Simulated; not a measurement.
**C2Ta2: single-point calculation**

The run: single-point calculation of C2Ta2, multiplicity 3. Method and program: UHF/def2-TZVP.

The geometry comes from this level: PBE-D4/def2-TZVP.

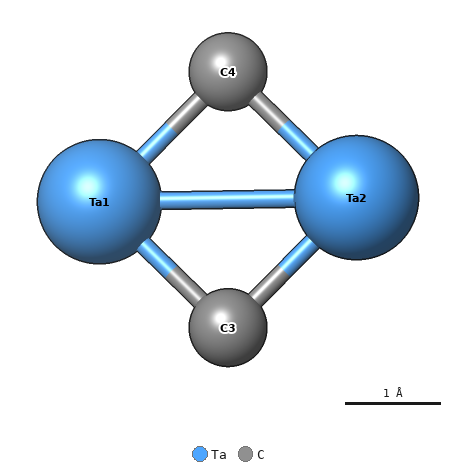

Figure 1. The structure as given in the input (ball-and-stick view, seen at a tilt; atoms are numbered from 1 in the order of the input). Sticks mark near contacts.

**The input**
```yaml
crystal:
  periodic: [false, false, false]
  atoms:
    - {symbol: Ta, position_ang: [0.674624, 1.029225, -0.589799]}
    - {symbol: Ta, position_ang: [-0.671671, -1.030901, 0.590240]}
    - {symbol: C, position_ang: [0.153572, 0.592823, 1.210167]}
    - {symbol: C, position_ang: [-0.156525, -0.591147, -1.210609]}
basis:
  gaussian: {orbitals: def2-TZVP, initial_orbitals: start.molden}
magnetization: {spin_polarized: true, initial_magnetization: 2}
hamiltonian: {xc: hf}
scf: {omitted_lower_state_checks: [starts]}
output: {orbitals: {seedname: orbitals}}
```

Command:
```bash
dft run in.yaml --threads 4 --pin off --events-out ev --progress --plain --max-ram 3916MiB
```

**The program's output**
```
Functional definition: HF
  name "HF"
  cite "Fock, Z. Phys. 61, 126 (1930) doi:10.1007/BF01340294"
  parent pbe
  exchange = exact_x
  correlation = 0
these checks for a lower state are left out or cut short: starts
1534 factors; their error is unknown
mean field evaluation 1: about -5122.6833 eV, gradient 1.4e1 eV
mean field evaluation 2: about -5123.5514 eV, gradient 1.0e0 eV
mean field evaluation 4: about -5123.5822 eV, gradient 1.4e-3 eV
mean field evaluation 8: about -5123.6553 eV, gradient 1.6e-5 eV
mean field -5123.65526899 eV, -188.2908581969 hartree, gradient 2.3e-5 eV, S^2 2.082430; 0 other end points of the search recorded, 0 dependent functions left out
reference -5123.65526899 eV, -188.2908581969 hartree; 20, 18 occupied and 122, 124 virtual orbitals, 1534 factors
Total energy: -5123.65526899 eV, -188.2908581969 hartree
Checks for a lower state left out: starts
```

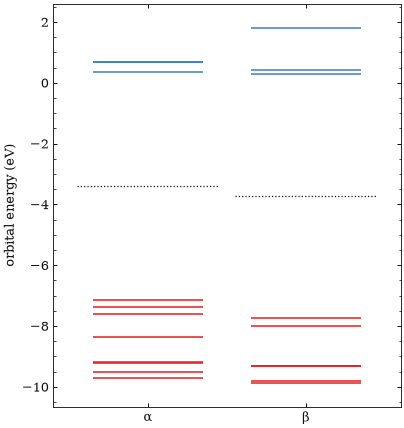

Figure 2. Orbital energies near the frontier for α and β spins; the dotted line parts filled from empty levels, and levels within 0.02 eV of each other stand side by side. α: highest filled −7.15 eV, lowest empty 0.35 eV, 7.50 eV apart; β: highest filled −7.74 eV, lowest empty 0.28 eV, 8.02 eV apart.

**Summary**

```json
{"quantity": "outcome", "value": "converged"}
{"quantity": "total energy", "value": "−5123.6553 eV"}
{"quantity": "⟨S²⟩", "value": "2.082"}
{"quantity": "SCF solution under orbital rotations", "value": "stable"}
{"quantity": "HOMO (either spin)", "value": "−7.15 eV"}
{"quantity": "LUMO (either spin)", "value": "0.28 eV"}
{"quantity": "hardware", "value": "4 threads of Arm Neoverse V2, 23 GiB of memory available, shared host"}
{"quantity": "wall time", "value": "3 s (CPU time 11 s)"}
{"quantity": "peak memory", "value": "0.49 GiB"}
```
